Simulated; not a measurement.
# Relaxation around an F interstitial in CdS

An F interstitial in CdS, a crystal with space group F4̄3m: neutral, in a supercell of 55 atoms whose total spin moment was set to 1 μB. The atoms were relaxed with r²SCAN.

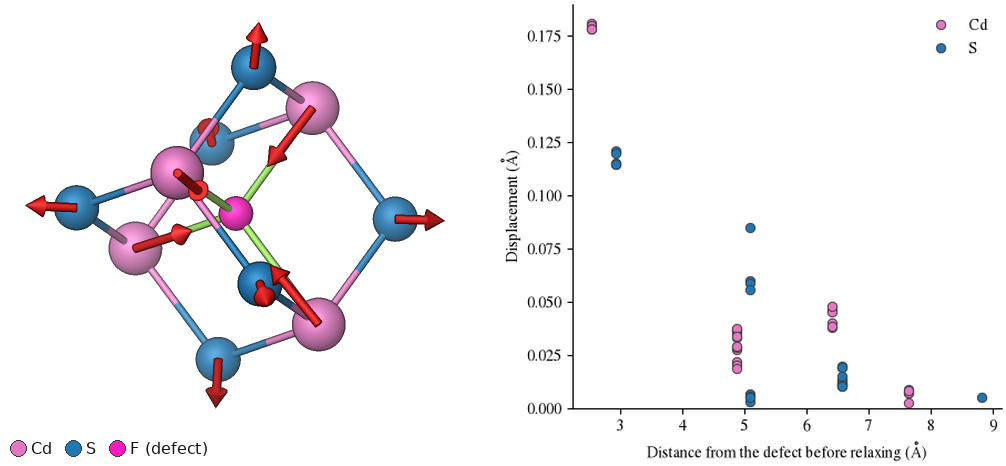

Left: the surroundings of the defect before relaxing, with arrows 8 times as long as the displacements. Right: how far each other atom moves.

The nearest neighbours of the F atom are four Cd. Their distance from it shrinks from 2.55 to 2.37 Å on average. The largest displacement of another atom is 0.18 Å; beyond 6.2 Å, half the shortest distance between a defect and its periodic image, no atom moves by more than 0.05 Å.

Cost of the run (relaxation of atoms, r2SCAN, spin-polarised, Cd27S27F, 55 atoms, k-mesh 1×1×1, cutoff 500 eV): 19 min of wall time on 4 threads of Arm Neoverse V1, shared host.
